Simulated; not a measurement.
**Geometry relaxation of C₂₄O (part 1 of 4)**

- system: C₂₄O (slab, 25 atoms in the cell)
- method: DFT PBE+D3(BJ), scalar-relativistic, plane waves, PAW, no spin polarisation

The structure derives from a Materials Project entry. The input holds or restrains some coordinates. Forces given for the steps count only the free coordinates.

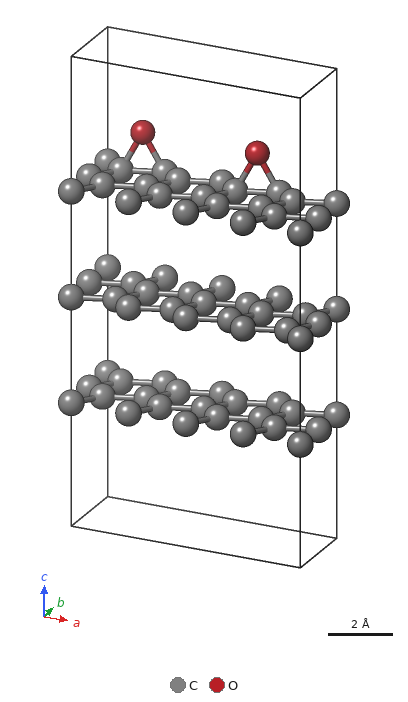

*The input geometry (ball-and-stick view of the 2 × 1 repeat of the cell, with the vacuum cut short, seen slightly off an axis). An atom can appear more than once, as a periodic image.*

Near neighbours in the periodic cell (some may lie outside the picture): C has 3 C at 1.42 Å; C has 3 C at 1.42 Å and 1 O at 1.43 Å; O has 2 C at 1.43 Å.

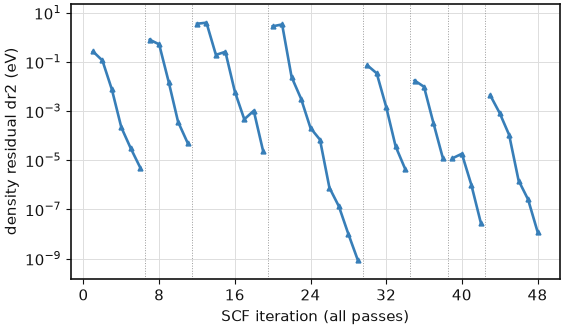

*Convergence of the self-consistent field: density residual dr2 against the SCF iteration. The dotted lines part the SCF passes of the relaxation: geometry steps, rejected trials and re-solves on a re-selected basis.*

The 8 passes take 4 to 10 iterations each, 48 in all.

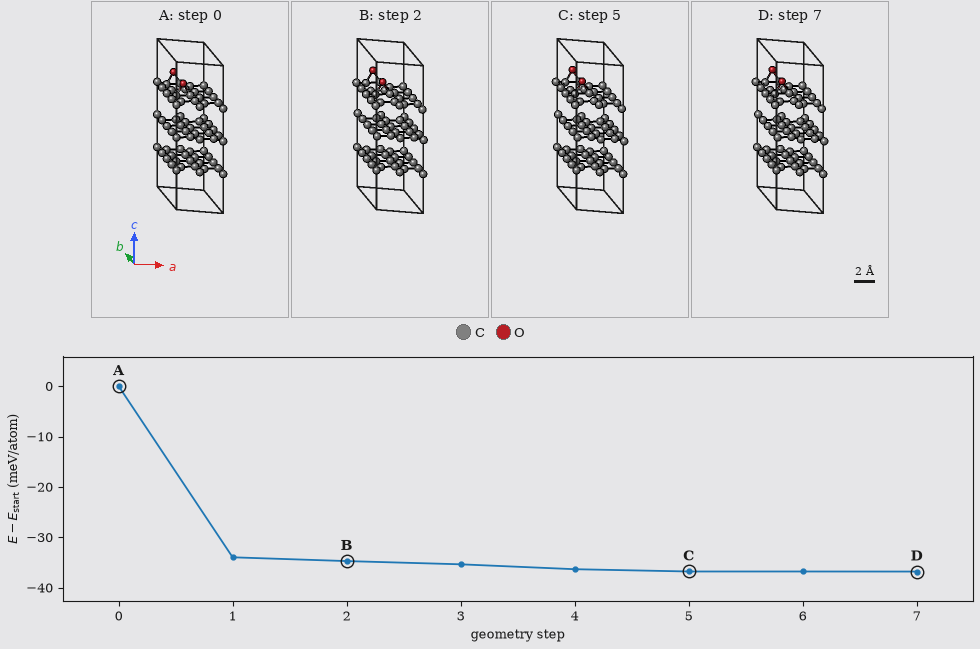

*Frames of the restrained relaxation (ball-and-stick view of the 1 × 2 repeat of the cell, with the vacuum cut short, seen slightly off an axis) above the curves, on which the letters mark them (the first geometry is step 0 here and step 1 in the log).*

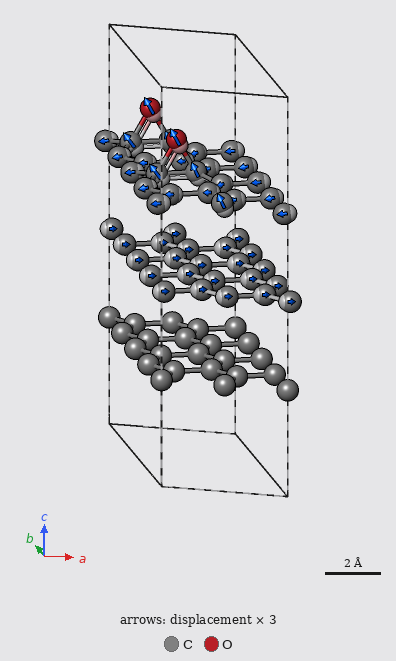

*Start (faint) and end (solid) with the displacements as blue arrows, magnified 3 times (ball-and-stick view of the 1 × 2 repeat of the cell, with the vacuum cut short, seen slightly off an axis).*

The atom that moves furthest is O25 (0.26 Å). By element the largest moves are O 0.26 Å, C 0.25 Å. The cell stays as it was. Distances before and after: C19–C22 1.423 → 1.477 Å, C17–C24 1.423 → 1.380 Å, C19–O25 1.430 → 1.465 Å, C17–C22 1.423 → 1.453 Å. Among the angles that change: C17–C22–O25 104.4° → 111.9°, C21–C17–C24 120.0° → 122.6°, C22–C17–C24 120.0° → 117.6°. The energy falls by 36.8 meV per atom in 7 geometry steps. Largest force component: 3.4 eV/Å at the start, 0.024 eV/Å at the end. (Atoms are counted from 1 in the order of the input.)

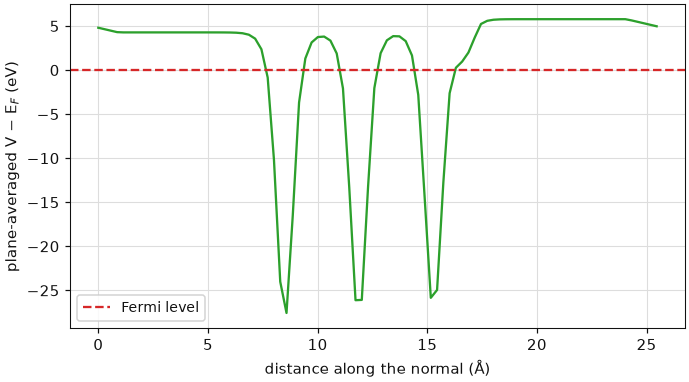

*Plane average of the electrostatic potential energy of an electron across the cell, from the Fermi level.*

The vacuum level lies 5.78 eV above the Fermi level on the upper side and 4.28 eV on the lower.

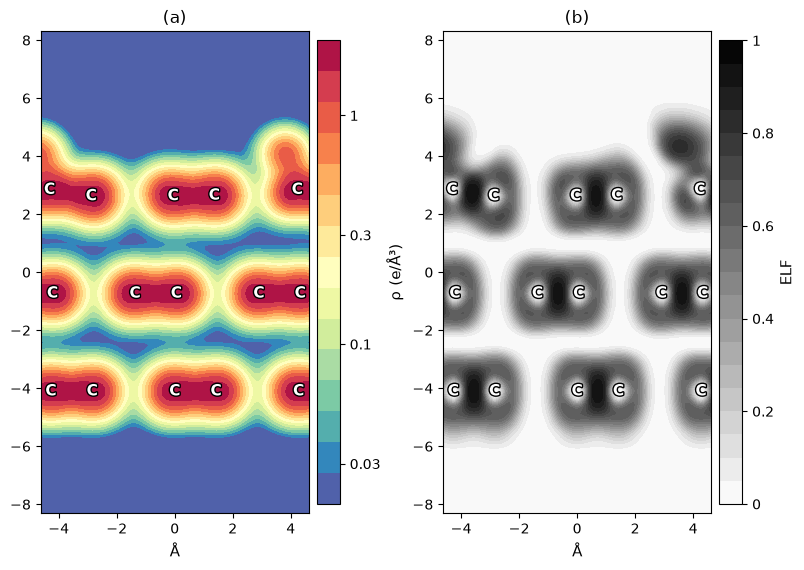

*(a) valence pseudo-density; (b) ELF on the (110) plane of the calculation cell, a cut from vacuum to vacuum.*

Atoms in the plane: C. C–C (1.42 Å): ρ is about 2 e/Å³ halfway; the ELF peaks at about 0.95 between the atoms (a shared electron pair). The density dies away to nearly zero in the vacuum. In a PAW calculation such maps are meaningful between the atoms, not at the nuclei.

The input and output of the run follow.

### Input
```yaml
crystal:
  lattice:
    - [4.9299480836, 0.0, 0.0]
    - [-2.4649740418, 4.2694602798, 0.0]
    - [0.0, 0.0, 25.7441730399]
  atoms:
    - { symbol: C, position: [0.0, 0.0, 0.3301718018] }
    - { symbol: C, position: [0.0, 0.5, 0.3301718018] }
    - { symbol: C, position: [0.5, 0.0, 0.3301718018] }
    - { symbol: C, position: [0.5, 0.5, 0.3301718018] }
    - { symbol: C, position: [0.1666666667, 0.3333333333, 0.3301718018] }
    - { symbol: C, position: [0.1666666667, 0.8333333333, 0.3301718018] }
    - { symbol: C, position: [0.6666666667, 0.3333333333, 0.3301718018] }
    - { symbol: C, position: [0.6666666667, 0.8333333333, 0.3301718018] }
    - { symbol: C, position: [0.0, 0.0, 0.4611562586] }
    - { symbol: C, position: [0.0, 0.5, 0.4611562586] }
    - { symbol: C, position: [0.5, 0.0, 0.4611562586] }
    - { symbol: C, position: [0.5, 0.5, 0.4611562586] }
    - { symbol: C, position: [0.3333333333, 0.1666666667, 0.4611562586] }
    - { symbol: C, position: [0.3333333333, 0.6666666667, 0.4611562586] }
    - { symbol: C, position: [0.8333333333, 0.1666666667, 0.4611562586] }
    - { symbol: C, position: [0.8333333333, 0.6666666667, 0.4611562586] }
    - { symbol: C, position: [0.0, 0.0, 0.5921407154] }
    - { symbol: C, position: [0.0, 0.5, 0.5921407154] }
    - { symbol: C, position: [0.5, 0.0, 0.5921407154] }
    - { symbol: C, position: [0.5, 0.5, 0.5921407154] }
    - { symbol: C, position: [0.1666666667, 0.3333333333, 0.5921407154] }
    - { symbol: C, position: [0.1666666667, 0.8333333333, 0.5921407154] }
    - { symbol: C, position: [0.6666666667, 0.3333333333, 0.5921407154] }
    - { symbol: C, position: [0.6666666667, 0.8333333333, 0.5921407154] }
    - { symbol: O, position: [0.3333333333, 0.9166666667, 0.6403069547] }
basis:
  ecutwfc: 420
kpoints:
  mp_grid: { grid: [6, 6, 1] }
hamiltonian:
  xc: pbe
  dispersion: d3bj
scf:
  occupations: { method: gaussian, width: 0.1 }
output:
  forces: true
  eigenvalues: true
  write_density: true
  write_potential: true
  elf: true
  volumetric_format: npy
relax:
  adjacent_minimum: "off"
  f_tol: 0.03
  max_steps: 70
  constraints: [{ sites: [0, 1, 2, 3, 4, 5, 6, 7] }]
efield:
  axis: 3
  dipole_correction: true
```

Run as:
```bash
dft run input.yaml --threads 2 --pin off --max-ram 5120MiB --backend cpu --events-out ev --progress --plain --runs-dir out
```

### Log
```
Engine: dft, aarch64-unknown-linux-gnu
Pseudopotentials: kind: paw
Pseudopotential: C, paw, valence charge 4, recommended cutoff 420 eV (normal), C.paw
Pseudopotential: O, paw, valence charge 6, recommended cutoff 420 eV (normal), O.paw
Functional definition: PBE
  parameter kappa = 0.804
  parameter beta = 0.06672455060314922
  exchange = pbe_x(kappa = kappa, mu = beta*pi^2/3)
  correlation = pbe_c(beta = beta)
Crystal: 25 atoms, lattice volume = 541.869 Å³
Basis set: ecut = 420 eV, 10581 PW (Γ), exchange–correlation on 72×72×360 points (8 copies of the dense FFT grid, shifted against one another)
Bands: 76, of which v1, the nominal top of the filled ones, is band 51 counted from 1 (50 counted from 0)
Symmetry: 2 space group operations
Space group: Cm (ITA 8), of the structure as read, at distance tolerance 8.2e-5 Å
k-points: 13 of 36 (time reversal used)
Non-local potential: C, projectors of the file, l = 0: 2, l = 1: 2, l = 2: 1
Non-local potential: O, projectors of the file, l = 0: 2, l = 1: 2, l = 2: 1
PAW form: soft (Blöchl's): semilocal exchange-correlation on the pseudo side does not see the compensation charge
PAW one-centre angular grid: C, 110 points (default); XC on 64 Gauss nodes
PAW one-centre angular grid: O, 110 points (default); XC on 64 Gauss nodes
Initial density: superposition of atomic densities (neutral atoms: chi_scale 0, normalization atom), corrected by the library's trained network
Initial wavefunctions: pseudopotential atomic-orbital guess
Functional: x = pbe(κ = 0.804, μ = 0.2195149727645171), c = pbe(β = 0.06672455060314922)
SCF iter   1: F=—  HF=-6588.572357 eV  |F-HF|=—  |Δ(HF+E_count)|=         —  Δρ=5.27e-3  dr2=2.67e-1  ethr=1.77e-3  p=-0.227 e·Å  D=-7.58e-2 V/Å  ΔV_dip=1.95 eV  dr2_dipole=6.39e-2  V_vac-E_F(+/−)=6.39/4.44 eV  ⟨swp⟩=14.8  Hψ=7830  notcnv=0  defer=120
efield: sawtooth ramp at fractional position 0.9352 (placed from the atoms, in the widest stretch of the axis that holds none; the zero of the levels goes with the place), width 0.1000; the density the first Hamiltonian is built on has a dipole p = -0.227 e·Å; the dipole correction subtracts the counter field D = -7.58e-2 V/Å, which shifts the + side's vacuum level by +1.95 eV against the − side's; the planar-averaged density in the ramp window peaks in size at 2.8e-5 e/Å³
preconditioner: auto → LDOS  [insulator: Δε(μ)=0.109 eV  Ē_g=15.170 eV  σ=0.100 eV  W_gap=0.55  n_scr=82 (ndim 8)  ℏωp=16.1 eV  f_vac=0.587  D(μ)=1.28/eV (n_scr^D=4)  ε∞_Penn≈2.1  β→1.0]
SCF iter   2: F=—  HF=-6588.554023 eV  |F-HF|=—  |Δ(HF+E_count)|=   1.83e-2  Δρ=2.78e-3  dr2=1.14e-1  ethr=2.62e-4  p=-0.125 e·Å  D=-4.19e-2 V/Å  ΔV_dip=1.08 eV  dr2_dipole=9.61e-3  V_vac-E_F(+/−)=5.26/4.18 eV  ⟨swp⟩=2.5  Hψ=1744  notcnv=0  defer=224
SCF iter   3: F=—  HF=-6588.532653 eV  |F-HF|=—  |Δ(HF+E_count)|=   2.14e-2  Δρ=7.48e-4  dr2=7.55e-3  ethr=1.12e-4  p=-0.154 e·Å  D=-5.14e-2 V/Å  ΔV_dip=1.32 eV  dr2_dipole=5.50e-8  V_vac-E_F(+/−)=5.62/4.30 eV  ⟨swp⟩=2.1  Hψ=1325  notcnv=0  defer=224
SCF iter   4: F=—  HF=-6588.531117 eV  |F-HF|=—  |Δ(HF+E_count)|=   1.54e-3  Δρ=1.88e-4  dr2=2.16e-4  ethr=7.40e-6  p=-0.150 e·Å  D=-5.00e-2 V/Å  ΔV_dip=1.29 eV  dr2_dipole=4.37e-7  V_vac-E_F(+/−)=5.56/4.28 eV  ⟨swp⟩=2.0  Hψ=1640  notcnv=0  defer=213
SCF iter   5: F=—  HF=-6588.531195 eV  |F-HF|=—  |Δ(HF+E_count)|=   7.81e-5  Δρ=7.30e-5  dr2=3.02e-5  ethr=2.12e-7  p=-0.149 e·Å  D=-4.99e-2 V/Å  ΔV_dip=1.28 eV  dr2_dipole=2.17e-6  V_vac-E_F(+/−)=5.56/4.28 eV  ⟨swp⟩=2.2  Hψ=1389  notcnv=0  defer=213
SCF iter   6: F=-6588.531224 eV  HF=-6588.531221 eV  |F-HF|=2.95e-6  |Δ(HF+E_count)|=   2.61e-5  Δρ=2.94e-5  dr2=4.99e-6  ethr=2.21e-8  p=-0.150 e·Å  D=-4.99e-2 V/Å  ΔV_dip=1.29 eV  dr2_dipole=5.70e-8  V_vac-E_F(+/−)=5.56/4.28 eV  ⟨swp⟩=30.0  Hψ=12688  notcnv=0
SCF 1 converged in 6 iterations: F = -6588.531224 eV  dr2 = 4.99e-6
  greatest PAW one-centre occupation: 0.883 electrons in one spin orbital (limit 2), on the O atom at site 24 (counted from 0), in its partial waves of l = 0
relax step   1: F+E_penalty+E_count = -6588.53122423 eV  Δ(F+E_penalty+E_count) = +0.000e0 eV  max|allowed force component| = 3.419e0 eV/Å  Δτ_max = 0.0000 Å  (6 SCF iters, dr2 threshold 2.25e-5 eV, accepted)
Initial density: handed on by an earlier stage of this run
Initial wavefunctions: those handed on with the density
iter 1 solved again at ethr=7.81e-4 eV; its pass at ethr=3.10e-3 eV (dr2=7.97e-1 eV) is discarded
SCF iter   1: F=—  HF=-6589.580683 eV  |F-HF|=—  |Δ(HF+E_count)|=         —  Δρ=1.86e-2  dr2=8.02e-1  ethr=7.81e-4  p=-0.150 e·Å  D=-4.99e-2 V/Å  ΔV_dip=1.29 eV  dr2_dipole=9.94e-5  V_vac-E_F(+/−)=5.58/4.29 eV  ⟨swp⟩=1.2  Hψ=3988  notcnv=0  defer=190
efield: sawtooth ramp at fractional position 0.9352 (handed on by an earlier solve), width 0.1000; the density the first Hamiltonian is built on has a dipole p = -0.150 e·Å; the dipole correction subtracts the counter field D = -4.99e-2 V/Å, which shifts the + side's vacuum level by +1.29 eV against the − side's; the planar-averaged density in the ramp window peaks in size at 1.0e-6 e/Å³
preconditioner: auto → LDOS  [metal: Δε(μ)=0.025 eV  Ē_g=15.073 eV  σ=0.100 eV  W_gap=0.14  n_scr=82 (ndim 8)  ℏωp=16.1 eV  f_vac=0.584  D(μ)=2.40/eV (n_scr^D=6)  β→1.0]
SCF iter   2: F=—  HF=-6589.526851 eV  |F-HF|=—  |Δ(HF+E_count)|=   5.38e-2  Δρ=6.71e-3  dr2=5.16e-1  ethr=7.81e-4  p=-0.204 e·Å  D=-6.82e-2 V/Å  ΔV_dip=1.76 eV  dr2_dipole=3.28e-3  V_vac-E_F(+/−)=6.03/4.27 eV  ⟨swp⟩=2.8  Hψ=1569  notcnv=0  defer=190
SCF iter   3: F=—  HF=-6589.383840 eV  |F-HF|=—  |Δ(HF+E_count)|=   1.43e-1  Δρ=1.35e-3  dr2=1.57e-2  ethr=5.06e-4  p=-0.167 e·Å  D=-5.57e-2 V/Å  ΔV_dip=1.43 eV  dr2_dipole=8.31e-5  V_vac-E_F(+/−)=5.74/4.31 eV  ⟨swp⟩=2.1  Hψ=1502  notcnv=0  defer=194
SCF iter   4: F=—  HF=-6589.380327 eV  |F-HF|=—  |Δ(HF+E_count)|=   3.51e-3  Δρ=3.00e-4  dr2=3.64e-4  ethr=1.54e-5  p=-0.172 e·Å  D=-5.76e-2 V/Å  ΔV_dip=1.48 eV  dr2_dipole=5.15e-7  V_vac-E_F(+/−)=5.76/4.27 eV  ⟨swp⟩=2.0  Hψ=1416  notcnv=0  defer=225
SCF iter   5: F=-6589.380277 eV  HF=-6589.380307 eV  |F-HF|=3.00e-5  |Δ(HF+E_count)|=   2.02e-5  Δρ=9.85e-5  dr2=5.16e-5  ethr=9.80e-8  p=-0.171 e·Å  D=-5.72e-2 V/Å  ΔV_dip=1.47 eV  dr2_dipole=7.01e-7  V_vac-E_F(+/−)=5.76/4.29 eV  ⟨swp⟩=25.5  Hψ=12003  notcnv=0
SCF 2 converged in 5 iterations: F = -6589.380277 eV  dr2 = 5.16e-5
  greatest PAW one-centre occupation: 0.880 electrons in one spin orbital (limit 2), on the O atom at site 24 (counted from 0), in its partial waves of l = 0
relax step   2: F+E_penalty+E_count = -6589.38027725 eV  Δ(F+E_penalty+E_count) = -8.491e-1 eV  max|allowed force component| = 9.202e-1 eV/Å  Δτ_max = 0.1845 Å  (5 SCF iters, dr2 threshold 1.00e-4 eV, accepted)
SCF iter   1: F=—  HF=-6590.423934 eV  |F-HF|=—  |Δ(HF+E_count)|=         —  Δρ=2.77e-2  dr2=3.56e0  ethr=3.10e-3  p=-0.171 e·Å  D=-5.72e-2 V/Å  ΔV_dip=1.47 eV  dr2_dipole=4.72e-2  V_vac-E_F(+/−)=5.79/4.32 eV  ⟨swp⟩=4.8  Hψ=3375  notcnv=0  defer=122
efield: sawtooth ramp at fractional position 0.9352 (handed on by an earlier solve), width 0.1000; the density the first Hamiltonian is built on has a dipole p = -0.171 e·Å; the dipole correction subtracts the counter field D = -5.72e-2 V/Å, which shifts the + side's vacuum level by +1.47 eV against the − side's; the planar-averaged density in the ramp window peaks in size at 9.1e-7 e/Å³
preconditioner: auto → LDOS  [metal: Δε(μ)=0.080 eV  Ē_g=15.101 eV  σ=0.100 eV  W_gap=0.43  n_scr=82 (ndim 8)  ℏωp=16.1 eV  f_vac=0.588  D(μ)=1.79/eV (n_scr^D=6)  β→1.0]
SCF iter   2: F=—  HF=-6590.472815 eV  |F-HF|=—  |Δ(HF+E_count)|=   4.89e-2  Δρ=1.54e-2  dr2=3.94e0  ethr=3.10e-3  p=-0.147 e·Å  D=-4.91e-2 V/Å  ΔV_dip=1.26 eV  dr2_dipole=4.85e-2  V_vac-E_F(+/−)=5.36/4.10 eV  ⟨swp⟩=3.1  Hψ=2021  notcnv=0  defer=231
SCF iter   3: F=—  HF=-6589.434201 eV  |F-HF|=—  |Δ(HF+E_count)|=    1.04e0  Δρ=2.57e-3  dr2=1.93e-1  ethr=3.10e-3  p=-0.144 e·Å  D=-4.82e-2 V/Å  ΔV_dip=1.24 eV  dr2_dipole=5.35e-2  V_vac-E_F(+/−)=5.76/4.52 eV  ⟨swp⟩=3.2  Hψ=1634  notcnv=0  defer=229
SCF iter   4: F=—  HF=-6589.457414 eV  |F-HF|=—  |Δ(HF+E_count)|=   2.32e-2  Δρ=2.10e-3  dr2=2.58e-1  ethr=1.89e-4  p=-0.262 e·Å  D=-8.74e-2 V/Å  ΔV_dip=2.25 eV  dr2_dipole=9.36e-2  V_vac-E_F(+/−)=5.88/3.63 eV  ⟨swp⟩=2.2  Hψ=1514  notcnv=0  defer=228
SCF iter   5: F=—  HF=-6589.400946 eV  |F-HF|=—  |Δ(HF+E_count)|=   5.65e-2  Δρ=6.97e-4  dr2=6.21e-3  ethr=1.89e-4  p=-0.172 e·Å  D=-5.75e-2 V/Å  ΔV_dip=1.48 eV  dr2_dipole=6.14e-6  V_vac-E_F(+/−)=5.82/4.33 eV  ⟨swp⟩=2.2  Hψ=1400  notcnv=0  defer=228
SCF iter   6: F=—  HF=-6589.399043 eV  |F-HF|=—  |Δ(HF+E_count)|=   1.90e-3  Δρ=1.99e-4  dr2=4.61e-4  ethr=6.08e-6  p=-0.180 e·Å  D=-6.03e-2 V/Å  ΔV_dip=1.55 eV  dr2_dipole=8.00e-5  V_vac-E_F(+/−)=5.81/4.26 eV  ⟨swp⟩=2.0  Hψ=1452  notcnv=0  defer=229
SCF iter   7: F=—  HF=-6589.399142 eV  |F-HF|=—  |Δ(HF+E_count)|=   9.89e-5  Δρ=1.51e-4  dr2=1.03e-3  ethr=4.52e-7  p=-0.178 e·Å  D=-5.95e-2 V/Å  ΔV_dip=1.53 eV  dr2_dipole=3.75e-4  V_vac-E_F(+/−)=5.81/4.27 eV  ⟨swp⟩=2.0  Hψ=1302  notcnv=0  defer=229
SCF iter   8: F=-6589.399061 eV  HF=-6589.399081 eV  |F-HF|=1.98e-5  |Δ(HF+E_count)|=   6.09e-5  Δρ=3.29e-5  dr2=2.27e-5  ethr=5.19e-8  p=-0.180 e·Å  D=-6.00e-2 V/Å  ΔV_dip=1.54 eV  dr2_dipole=5.91e-6  V_vac-E_F(+/−)=5.81/4.27 eV  ⟨swp⟩=25.0  Hψ=11062  notcnv=0
SCF 3 converged in 8 iterations: F = -6589.399061 eV  dr2 = 2.27e-5
  greatest PAW one-centre occupation: 0.879 electrons in one spin orbital (limit 2), on the O atom at site 24 (counted from 0), in its partial waves of l = 0
relax step   3: F+E_penalty+E_count = -6589.39906121 eV  Δ(F+E_penalty+E_count) = -1.878e-2 eV  max|allowed force component| = 2.198e-1 eV/Å  Δτ_max = 0.1956 Å  (8 SCF iters, dr2 threshold 5.29e-5 eV, accepted)
iter 1 solved again at ethr=2.65e-3 eV; its pass at ethr=3.10e-3 eV (dr2=2.70e0 eV) is discarded
```

The PBE+D3(BJ) relaxation behind this (25 atoms in its input) took 4.4 min (wall time) on 2 threads of Arm Neoverse V2, with a peak memory of 1 GiB. The host was shared, so the time is rough. The program was a development build.
